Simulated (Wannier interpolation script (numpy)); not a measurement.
# Anomalous Hall conductivity of AlFe₃

AlFe₃ (space group Fm3̄m, No. 225); a = 5.774 Å. The ferromagnetic state has a spin moment of 6.35 μB a primitive cell. The run is a PBE calculation with spin–orbit coupling in Quantum ESPRESSO; Wannier functions (4 × 4 × 4 k-points) carry it to the 64 × 64 × 64 points of the sum, with Fermi occupations at 300 K. Moments lie along a cube edge. The conductivity is counted along the magnetisation, which points against the majority spins.

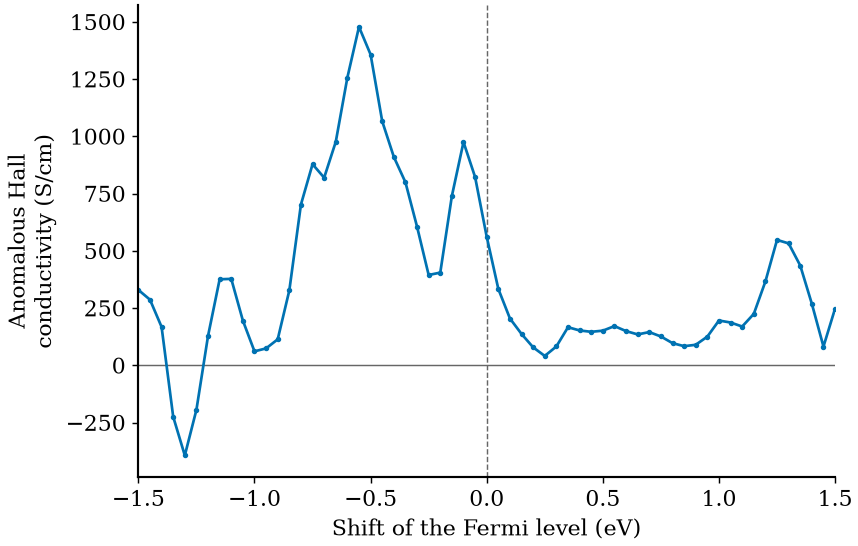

At the Fermi level the anomalous Hall conductivity is 561 S/cm. It is sensitive to the filling: within 0.1 eV to either side it ranges from 205 to 975 S/cm. The curve crosses zero at about −1.40 and −1.20 eV. The curve lies farthest from zero at −0.55 eV, with 1480 S/cm. Other potentials or Wannier functions can move such values by a tenth or more. Small kinks in the curve can come from the finite mesh. Moving along the axis means filling or emptying the same bands, so it only hints at what an alloy would do. What impurities add to the effect isn't part of this sum.

The value at the Fermi level (S/cm) on finer and finer k meshes:

| mesh | at 0 K | at 300 K |
| --- | --- | --- |
| 20 × 20 × 20 | 694 | 599 |
| 40 × 40 × 40 | 1168 | 554 |
| 64 × 64 × 64 | 586 | 561 |

Measured cost of this study's runs, whether or not they are used above (PBE, spin-orbit, AlFe3, 4 atoms, cutoff 925.2 eV), on shared hosts:

| program | run | k-mesh | hardware | wall time |
| --- | --- | --- | --- | --- |
| Quantum ESPRESSO's pw.x | SCF | 5×5×5 | 4 MPI ranks of Arm Neoverse V2 | 96 s |
| Quantum ESPRESSO's pw.x | states at fixed density | 4×4×4 | 4 MPI ranks of Arm Neoverse V2 | 5.1 min |
| Wannier interpolation script | sums over meshes up to 64×64×64 | 4×4×4 | 4 threads of Arm Neoverse V2 | 2.6 min |

Each time is that of one step. Some steps read the files of earlier runs, which need not all be listed here.
